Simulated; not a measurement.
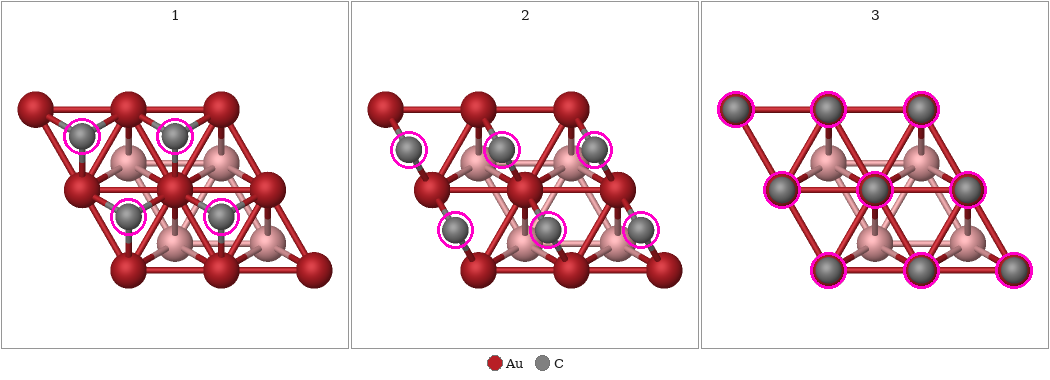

C on an Au(001) slab cut from the P6_3/mmc phase, its upper half relaxed before the scan (4 atoms of substrate and one adsorbate in a 1 × 1 cell). 
- C is moved over the surface cell; relaxed at each place: the height of the adsorbate's atoms; substrate rigid; the origin of the map has the adsorbate above Au4.
- Places are given modulo a cell vector. The map is drawn in real space over the plane of the surface.
- The scan uses a 6 × 6 grid; 10 points were computed and 26 follow by symmetry.
- Energies are in eV, from the lowest grid point.
- With one adsorbate in each 1 × 1 cell, its nearest image is 2.9 Å away, so neighbouring adsorbates interact.
- Level of theory: DFT PBE, scalar-relativistic, plane waves, PAW. Settings: cutoff 420 eV, k-mesh 9×9×1, gaussian smearing 0.1 eV, no spin polarisation.

The numbered pictures are structures from this grid. Rings mark the moved atoms.

Question: Which is the most stable, and how do the others follow?

Answer: 1, at a threefold hollow, (2/6, 4/6) of the cell vectors: 0.00 eV; 2, at a bridge site between two Au atoms, (0/6, 3/6) of the cell vectors: 0.44 eV; 3, at the top site over a surface Au atom, (0/6, 0/6) of the cell vectors: 0.60 eV.

The map, with the structures marked:

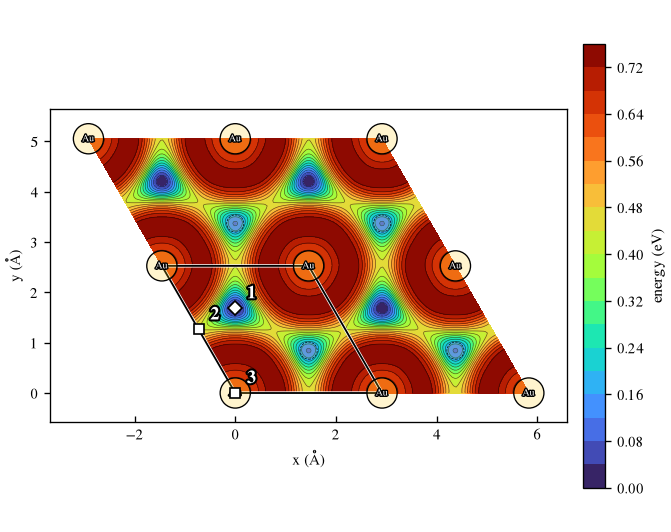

The picture shows filled contours, labelled circles for the atoms of the top layer and small ones for the second layer, the outline of one cell of the 2 × 2 shown. Between grid points the surface is interpolated.

The run behind this (5 atoms in its input) took 12 min on one thread of Arm Neoverse V2. The command was `dft run input.yaml --threads 1 --pin off --max-ram 3072MiB --backend cpu --events-out ev --progress --plain --runs-dir out`. The host was shared, so the time is rough. The program was a development build.
